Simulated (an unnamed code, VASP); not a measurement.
# BaF2 (Frankdicksonite): VASP beside the unnamed code

Wanted: the spread between two codes on one cell, functional and k mesh.

Main program and level: unnamed code; plane waves, with VASP 6.6.1 beside it; relaxation of cell and atoms at PBE and relaxation of cell and atoms at RPBE.

## 1. The structure

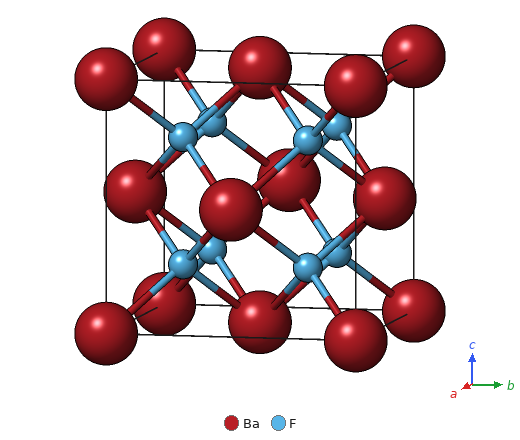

The cell as given, slightly off an axis (barium red, fluorine blue). This picture shows the conventional cell, with its axes. Some periodic images of atoms are drawn too.

## 2. The unnamed code: relaxation of cell and atoms, PBE

The unnamed code runs on its default PAW (the set named soft_2) files.

The relaxed volume is the usual yardstick between codes: its relative difference is about their pressure difference at one cell divided by the bulk modulus.

Contents of input.yaml:

```yaml
crystal:
  lattice:
    - [0.0, 3.1307455606, 3.1307455606]
    - [3.1307455606, 0.0, 3.1307455606]
    - [3.1307455606, 3.1307455606, 0.0]
  atoms:
    - { symbol: Ba, position: [0.0, 0.0, 0.0] }
    - { symbol: F, position: [0.75, 0.75, 0.75] }
    - { symbol: F, position: [0.25, 0.25, 0.25] }
hamiltonian:
  xc: pbe
  pseudopotentials: { kind: paw }
kpoints:
  mp_grid: { grid: [6, 6, 6] }
scf:
  occupations: { method: gaussian, width: 0.03 }
relax:
  f_tol: 0.01
  max_steps: 60
  cell: { stress_tol: 0.05 }
output:
  forces: true
  stress: true
```

Run with:

```
$ dft run input.yaml --threads 4 --pin off --max-ram 9216MiB --backend cpu --events-out ev --progress --plain --runs-dir out
```

Numbers of over 12 decimals in the logs are rounded to 6 here.

Output:

```text
Engine: dft, aarch64-unknown-linux-gnu
Pseudopotentials: kind: paw
Pseudopotential: Ba, paw, valence charge 10, recommended cutoff 420 eV (normal), Ba.paw
Pseudopotential: F, paw, valence charge 7, recommended cutoff 420 eV (normal), F.paw
Functional definition: PBE
  parameter kappa = 0.804
  parameter beta = 0.066725
  exchange = pbe_x(kappa = kappa, mu = beta*pi^2/3)
  correlation = pbe_c(beta = beta)
Crystal: 3 atoms, lattice volume = 61.372 Å³
Basis set: ecut = 420 eV, 1243 PW (Γ), exchange–correlation on 60×60×60 points (8 copies of the dense FFT grid, shifted against one another)
Bands: 16, of which v1, the nominal top of the filled ones, is band 12 counted from 1 (11 counted from 0)
Symmetry: 48 space group operations
Space group: Fm-3m (ITA 225), of the structure as read, at distance tolerance 3.9e-5 Å
k-points: 16 of 216
Non-local potential: Ba, projectors of the file, l = 0: 3, l = 1: 2, l = 2: 2, l = 3: 2
Non-local potential: F, projectors of the file, l = 0: 2, l = 1: 2, l = 2: 1
PAW form: soft (Blöchl's): semilocal exchange-correlation on the pseudo side does not see the compensation charge
PAW one-centre angular grid: Ba, 194 points (default); XC on 64 Gauss nodes
PAW one-centre angular grid: F, 110 points (default); XC on 64 Gauss nodes
Initial density: superposition of atomic densities (neutral atoms: chi_scale 0, normalization atom), corrected by the library's trained network
Initial wavefunctions: pseudopotential atomic-orbital guess
Functional: x = pbe(κ = 0.804, μ = 0.219515), c = pbe(β = 0.066725)
SCF iter   1: F=—  HF=-7572.408299 eV  |F-HF|=—  |Δ(HF+E_count)|=         —  Δρ=8.31e-4  dr2=4.17e-4  ethr=1.77e-3  ⟨swp⟩=7.8  Hψ=1785  notcnv=0
preconditioner: auto → none  [insulator: Δε(μ)=6.707 eV  Ē_g=16.606 eV  σ=0.030 eV  W_gap=1.00  n_scr=14 (ndim 8)  ℏωp=23.2 eV  f_vac=0.138  D(μ)=0.00/eV (n_scr^D=0)  ε∞_Penn≈3.0]
SCF iter   2: F=—  HF=-7572.408956 eV  |F-HF|=—  |Δ(HF+E_count)|=   6.57e-4  Δρ=1.26e-3  dr2=6.51e-4  ethr=1.74e-6  ⟨swp⟩=2.1  Hψ=632  notcnv=0
SCF iter   3: F=—  HF=-7572.408849 eV  |F-HF|=—  |Δ(HF+E_count)|=   1.07e-4  Δρ=3.19e-4  dr2=4.56e-5  ethr=1.74e-6  ⟨swp⟩=2.0  Hψ=351  notcnv=0
SCF iter   4: F=—  HF=-7572.409035 eV  |F-HF|=—  |Δ(HF+E_count)|=   1.85e-4  Δρ=1.93e-4  dr2=2.04e-5  ethr=1.90e-7  ⟨swp⟩=2.4  Hψ=462  notcnv=0
SCF iter   5: F=—  HF=-7572.409031 eV  |F-HF|=—  |Δ(HF+E_count)|=   3.90e-6  Δρ=8.69e-5  dr2=3.91e-6  ethr=8.48e-8  ⟨swp⟩=2.2  Hψ=336  notcnv=0
SCF iter   6: F=—  HF=-7572.409030 eV  |F-HF|=—  |Δ(HF+E_count)|=   8.01e-7  Δρ=3.67e-5  dr2=7.34e-7  ethr=1.63e-8  ⟨swp⟩=2.2  Hψ=324  notcnv=0
SCF iter   7: F=-7572.409030 eV  HF=-7572.409030 eV  |F-HF|=3.82e-8  |Δ(HF+E_count)|=   1.90e-7  Δρ=8.84e-6  dr2=4.29e-8  ethr=4.17e-10  ⟨swp⟩=3.0  Hψ=1049  notcnv=0
SCF 1 converged in 7 iterations: F = -7572.409030 eV  dr2 = 4.29e-8
  greatest PAW one-centre occupation: 0.955 electrons in one spin orbital (limit 2), on the Ba atom at site 0 (counted from 0), in its partial waves of l = 0
relax step   1: F+E_penalty+E_count = -7572.40902968 eV  Δ(F+E_penalty+E_count) = +0.000e0 eV  max|allowed force component| = 6.168e-18 eV/Å  Δτ_max = 0.0000 Å  P = -0.383 GPa  Ω = 61.372 Å³  (7 SCF iters, dr2 threshold 1.00e-7 eV, accepted)
[...]
relax step   2: F+E_penalty+E_count = -7572.41092074 eV  Δ(F+E_penalty+E_count) = -1.891e-3 eV  max|allowed force component| = 3.315e-17 eV/Å  Δτ_max = 0.0000 Å  P = +0.494 GPa  Ω = 60.469 Å³  energy of the carried Pulay correction = +2.177e-3 eV  (5 SCF iters, dr2 threshold 3.00e-7 eV, rejected (line search))
[...]
relax step   3: F+E_penalty+E_count = -7572.41046598 eV  Δ(F+E_penalty+E_count) = -1.436e-3 eV  max|allowed force component| = 5.551e-17 eV/Å  Δτ_max = 0.0000 Å  P = -0.004 GPa  Ω = 60.975 Å³  energy of the carried Pulay correction = +9.541e-4 eV  (7 SCF iters, accepted)
[...]
relax step   4: F+E_penalty+E_count = -7572.40980675 eV  Δ(F+E_penalty+E_count) = +6.592e-4 eV  max|allowed force component| = 6.746e-17 eV/Å  Δτ_max = 0.0000 Å  P = -0.037 GPa  Ω = 60.975 Å³  stress off target by 3.68e-2 GPa  SCF on the basis re-selected at this cell (its energy is not comparable with the rows above)  (5 SCF iters)
basis re-selected at this cell: Δ(F+E_penalty+E_count) = +6.592e-4 eV, ΔP = -0.033 GPa vs the last step (what re-selecting the basis moved, of the pressure what is left beyond the Pulay correction that the steps carried, after the strain that the cell walked since its last selection, with what the two solves' SCF thresholds leave and, on support functions, any second-order correction that the steps lacked; it is no m [...]
SCF converged after 5 iterations
Free energy (F): -7572.409807 eV
Harris-Foulkes:  -7572.409807 eV  (|F-HF|=5.46e-12)
Internal energy: -7572.409807 eV  (E = F + TS)
E sigma→0 (E₀):  -7572.409807 eV
Fermi energy:    6.275281 eV
--- Per-component energies (eV) ---
  E_band       = -106.850482
  E_kinetic    = 583.042975
  E_local      = -1566.211274  (includes V_loc(G=0)·N_el)
  E_nonlocal   = 203.432489
  E_hartree    = 591.646110
  E_xc         = -329.895727
  E_vxc        = -342.917636  (∫ρ·V_xc dr)
  E_paw        = -5626.503663  (= ΣΔE_a)
  E_vpaw       = -167.493344  (= ΣTr[D̂ρ^β])
  E_aug_tail   = 0.004141  (compensation charges beyond the density's cutoff)
  E_ewald      = -1427.924858
  E_smearing   = -0.000000  (= −TS)
  E_closure    = -0.000000  (closes the sum)
  Σ components = -7572.409807   (vs F -7572.409807, Δ=0.00e0)
--- Forces (eV/Å), atoms counted from 1 ---
  atom   1  Ba    -0.00000000     0.00000000    -0.00000000
  atom   2  F     -0.00000000    -0.00000000    -0.00000000
  atom   3  F      0.00000000     0.00000000     0.00000000
  max |Σ_I F_I| component: 9.25e-18 eV/Å
--- Stress (GPa, compression-positive) ---
       -0.036843       0.000000       0.000000
        0.000000      -0.036843       0.000000
        0.000000       0.000000      -0.036843
  P = ⅓ Tr σ = -0.0368 GPa (-0.368 kbar)
--- Relaxed structure (3 steps of the walk, 2 accepted, 1 SCFs on fresh bases) ---
  F+E_penalty+E_count = -7572.40980675 eV   max|allowed force component| = 6.746e-17 eV/Å   (the final SCF, on the basis selected at the relaxed cell)
  cell:  # Å, volume = 60.9746 Å³
    - [0, 3.123966, 3.123966]
    - [3.123966, 0, 3.123966]
    - [3.123966, 3.123966, 0]
  atoms:
    - { symbol: Ba, position: [0, 0, 0] }
    - { symbol: F, position: [0.750000, 0.750000, 0.750000] }
    - { symbol: F, position: [0.250000, 0.250000, 0.250000] }
```

Wall time 2.1 s (4 threads of Arm Neoverse V2, shared host); peak memory 0.4 GiB; 4.7 s of CPU time.

## 3. VASP: relaxation of cell and atoms, PBE

The same cell, functional, mesh and smearing now go to VASP, with its own data sets and cutoff.

Lines of VASP's logs that name or quote its potential files are left out.

Contents of INCAR:

```
SYSTEM = BaF2
PREC = Accurate
ENCUT = 520
EDIFF = 1E-06
NELM = 100
ISMEAR = 0
SIGMA = 0.03
LREAL = .FALSE.
ALGO = Normal
GGA = PE
NBANDS = 18
LORBIT = 11
LWAVE = .FALSE.
LCHARG = .FALSE.
KPAR = 4
IBRION = 2
NSW = 50
ISIF = 3
EDIFFG = -0.006
```

Contents of POSCAR:

```
BaF2
1.0
    0.0000000000      3.1307455606      3.1307455606
    3.1307455606      0.0000000000      3.1307455606
    3.1307455606      3.1307455606      0.0000000000
Ba F
1 2
Direct
    0.0000000000      0.0000000000      0.0000000000
    0.7500000000      0.7500000000      0.7500000000
    0.2500000000      0.2500000000      0.2500000000
```

Contents of KPOINTS:

```
Automatic mesh
0
Gamma
6 6 6
0 0 0
```

PAW data sets: Ba_sv and F (PBE family, release 64).

Run with:

```
$ mpirun -np 4 vasp_std
```

Output:

```text
[banner, memory and clock lines left out]
running    4 mpi-ranks, on    1 nodes
 distrk:  each k-point on    1 cores,    4 groups
 distr:  one band on    1 cores,    1 groups

 POSCAR found type information on POSCAR BaF
 POSCAR found :  2 types and       3 ions
 LDA part: xc-table for (Slater+PW92), standard interpolation
 POSCAR, INCAR and KPOINTS ok, starting setup
 FFT: planning ... GRIDC
 FFT: planning ... GRID_SOFT
 FFT: planning ... GRID
 WAVECAR not read
 entering main loop
       N       E                     dE             d eps       ncg     rms          rms(c)
DAV:   1     0.153641308633E+03    0.15364E+03   -0.13058E+04   576   0.124E+03
DAV:   2    -0.110833594901E+02   -0.16472E+03   -0.15910E+03   726   0.273E+02
DAV:   3    -0.187959394506E+02   -0.77126E+01   -0.76895E+01   732   0.614E+01
DAV:   4    -0.189078795932E+02   -0.11194E+00   -0.11188E+00   752   0.678E+00
DAV:   5    -0.189115001962E+02   -0.36206E-02   -0.36203E-02   724   0.842E-01    0.845E+00
DAV:   6    -0.171061614105E+02    0.18053E+01   -0.82957E+00   598   0.220E+01    0.410E+00
DAV:   7    -0.170993555275E+02    0.68059E-02   -0.30221E-01   628   0.435E+00    0.210E+00
DAV:   8    -0.171169318010E+02   -0.17576E-01   -0.63520E-02   640   0.273E+00    0.284E-01
DAV:   9    -0.171241530882E+02   -0.72213E-02   -0.11541E-02   696   0.747E-01    0.138E-01
DAV:  10    -0.171272002727E+02   -0.30472E-02   -0.34735E-03   596   0.395E-01    0.426E-02
DAV:  11    -0.171271877342E+02    0.12539E-04   -0.26321E-04   740   0.125E-01    0.204E-02
DAV:  12    -0.171272082067E+02   -0.20472E-04   -0.58580E-05   600   0.534E-02    0.267E-03
DAV:  13    -0.171272085221E+02   -0.31543E-06   -0.80056E-07   632   0.703E-03
   1 F= -.17127209E+02 E0= -.17127209E+02  d E =-.171272E+02
 curvature:   0.00 expect dE= 0.000E+00 dE for cont linesearch  0.000E+00
 trial: gam= 0.00000 g(F)=  0.103E-49 g(S)=  0.224E-02 ort = 0.000E+00 (trialstep = 0.100E+01)
 search vector abs. value=  0.224E-02
 bond charge predicted
       N       E                     dE             d eps       ncg     rms          rms(c)
DAV:   1    -0.171529957743E+02   -0.25788E-01   -0.50112E-01   580   0.585E+00    0.124E+00
DAV:   2    -0.171304351965E+02    0.22561E-01   -0.11487E-01   590   0.239E+00    0.213E-01
DAV:   3    -0.171287188446E+02    0.17164E-02   -0.37964E-03   634   0.497E-01    0.122E-01
DAV:   4    -0.171282451648E+02    0.47368E-03   -0.21904E-03   802   0.282E-01    0.340E-02
DAV:   5    -0.171282555582E+02   -0.10393E-04   -0.37100E-05   634   0.493E-02    0.203E-02
DAV:   6    -0.171282625760E+02   -0.70179E-05   -0.21224E-05   680   0.375E-02    0.503E-03
DAV:   7    -0.171282631658E+02   -0.58974E-06   -0.14120E-06   636   0.709E-03
   2 F= -.17128263E+02 E0= -.17128263E+02  d E =-.105464E-02
 trial-energy change:   -0.001055  1 .order   -0.001052   -0.002245    0.000141
 step:   0.9411(harm=  0.9411)  dis= 0.00000  next Energy=   -17.128265 (dE=-0.106E-02)
 reached required accuracy - stopping structural energy minimisation
```

OUTCAR, selected parts (step 3):

```text
ion  position               nearest neighbor table
   1  0.000  0.000  0.000-   2 2.71   2 2.71   2 2.71   2 2.71   3 2.71   3 2.71   3 2.71   3 2.71

  LATTYP: Found a face centered cubic cell.
 ALAT       =     6.2614911212

 Subroutine GETGRP returns: Found 48 space group operations
 (whereof 48 operations were pure point group operations)

The static configuration has the point symmetry O_h .

 Found     16 irreducible k-points:

   k-points           NKPTS =     16   k-points in BZ     NKDIM =     16   number of bands    NBANDS=     18

   dimension x,y,z NGX =    36 NGY =   36 NGZ =   36
   dimension x,y,z NGXF=    72 NGYF=   72 NGZF=   72

   ENCUT  =  520.0 eV  38.22 Ry    6.18 a.u.   8.23  8.23  8.23*2*pi/ulx,y,z

   NELECT =      24.0000    total number of electrons

 k-points in reciprocal lattice and weights: Automatic mesh
   0.00000000  0.00000000  0.00000000       0.005
   0.16666667  0.00000000  0.00000000       0.037
   0.33333333  0.00000000  0.00000000       0.037
   0.50000000  0.00000000  0.00000000       0.019
   0.16666667  0.16666667  0.00000000       0.028
   0.33333333  0.16666667  0.00000000       0.111
   0.50000000  0.16666667  0.00000000       0.111
  -0.33333333  0.16666667  0.00000000       0.111
  -0.16666667  0.16666667  0.00000000       0.056
[...]
-0.33333333  0.33333333  0.16666667       0.111
  -0.33333333  0.50000000  0.16666667       0.056

 average (electrostatic) potential at core
       1 -37.3796       2 -77.6592       3 -77.6592

 E-fermi :  -2.0182

 k-point     1 :       0.0000    0.0000    0.0000
  band No.  band energies     occupation
    ...
      8      -3.6042      2.00000
      9      -3.6042      2.00000
     10      -2.2860      2.00000
     11      -2.2860      2.00000
     12      -2.2860      2.00000
     13       4.3603      0.00000
     14       6.8009      0.00000
     15       6.8009      0.00000
     16       8.8421      0.00000
     17       8.8421      0.00000
    ...

 k-point     2 :       0.1667    0.0000    0.0000
  band No.  band energies     occupation
    ...
      8      -3.5004      2.00000
      9      -3.3515      2.00000
     10      -2.4591      2.00000
     11      -2.3236      2.00000
     12      -2.3236      2.00000
     13       4.9388      0.00000
     14       6.7842      0.00000
     15       6.7842      0.00000
     16       8.5429      0.00000
     17       8.8707      0.00000
    ...

 k-point     3 :       0.3333    0.0000    0.0000
  band No.  band energies     occupation
    ...
      8      -3.3063      2.00000
      9      -2.8406      2.00000
     10      -2.7313      2.00000
     11      -2.3802      2.00000
     12      -2.3802      2.00000
     13       6.0263      0.00000
     14       6.7757      0.00000
     15       6.7757      0.00000
     16       7.9587      0.00000
     17       8.9689      0.00000
    ...

  Total       -0.0135039     -0.0135039     -0.0135039      0.0000000      0.0000000     -0.0000000
  in kB       -0.3488857     -0.3488857     -0.3488857      0.0000000      0.0000000     -0.0000000
  external PRESSURE =      -0.3488857 kB  Pullay stress =       0.0000000 kB

  energy-cutoff  :      520.00
  volume of cell :       62.01
      direct lattice vectors                 reciprocal lattice vectors
    -0.000000000  3.141606036  3.141606036    -0.159154265  0.159154265  0.159154265
     3.141606036 -0.000000000  3.141606036     0.159154265 -0.159154265  0.159154265
     3.141606036  3.141606036 -0.000000000     0.159154265  0.159154265 -0.159154265

 POSITION                                       TOTAL-FORCE (eV/Angst)
 -----------------------------------------------------------------------------------
      6.28321      6.28321      6.28321         0.000000      0.000000     -0.000000
      4.71241      4.71241      4.71241        -0.000000     -0.000000     -0.000000
      1.57080      1.57080      1.57080         0.000000      0.000000      0.000000
 -----------------------------------------------------------------------------------
    total drift:                                0.000000      0.000000      0.000000

  FREE ENERGIE OF THE ION-ELECTRON SYSTEM (eV)
  ---------------------------------------------------
  free  energy   TOTEN  =       -17.1282631658 eV

  energy  without entropy=      -17.1282631658  energy(sigma->0) =      -17.12826317

 reached required accuracy - stopping structural energy minimisation

 total charge
# of ion       s       p       d       tot
------------------------------------------
    1        1.996   5.646   0.212   7.854
    2        1.734   4.355   0.000   6.090
    3        1.734   4.355   0.000   6.090
--------------------------------------------------
tot          5.465  14.356   0.212  20.033

[... 3 further parts left out ...]
```

CONTCAR:

```
BaF2
   1.00000000000000
    -0.0000000000000000    3.1416060363315097    3.1416060363315097
     3.1416060363315097   -0.0000000000000000    3.1416060363315097
     3.1416060363315097    3.1416060363315097   -0.0000000000000000
  Ba              F
     1     2
Direct
     1.0000000000000000    1.0000000000000000    1.0000000000000000
     0.7500000000000000    0.7500000000000000    0.7500000000000000
     0.2500000000000000    0.2500000000000000    0.2500000000000000
```

## 4. Side by side

Known differences besides the PAW data sets themselves: both relaxations stop at a tolerance, which leaves soft axes loose, and VASP keeps its plane-wave basis; the cutoff is 420 eV in the unnamed code and 520 eV in VASP; VASP leaves aspherical gradient terms in its spheres out (LASPH is not set), the unnamed code keeps them; the unnamed code adds a Pulay correction to the stress that steers its cell, VASP none. Total energies have different zeros and are not compared.

Compared:

```csv
quantity,unnamed code,VASP,difference
volume (Å³),60.97,62.01,-1.68 %
"edge a after relaxation, in the typed setting (Å)",4.418,4.443,-0.56 %
```

The walks stopped with -0.04 GPa left in the unnamed code and -0.03 GPa in VASP; each walk ends within a tolerance, so the volume difference is uncertain by about these residues over the bulk modulus, most in soft cells.

A further unnamed-code single point at VASP's end cell gives -0.91 GPa where VASP has -0.03 GPa.

[end of part 1 of 2]

[Lines on the potential files, build, host, timing and source positions are cut from VASP's logs without a mark.]

[Logs are printed without paths, hosts, clocks, repeated set-up lines and the standing remarks that a program may print on its own settings, such as how far it seeks lower states.]

[Hosts, paths, dates, database ids (printed as entryN), source tags and the programs' standing remarks are cut or masked in the printed files.]
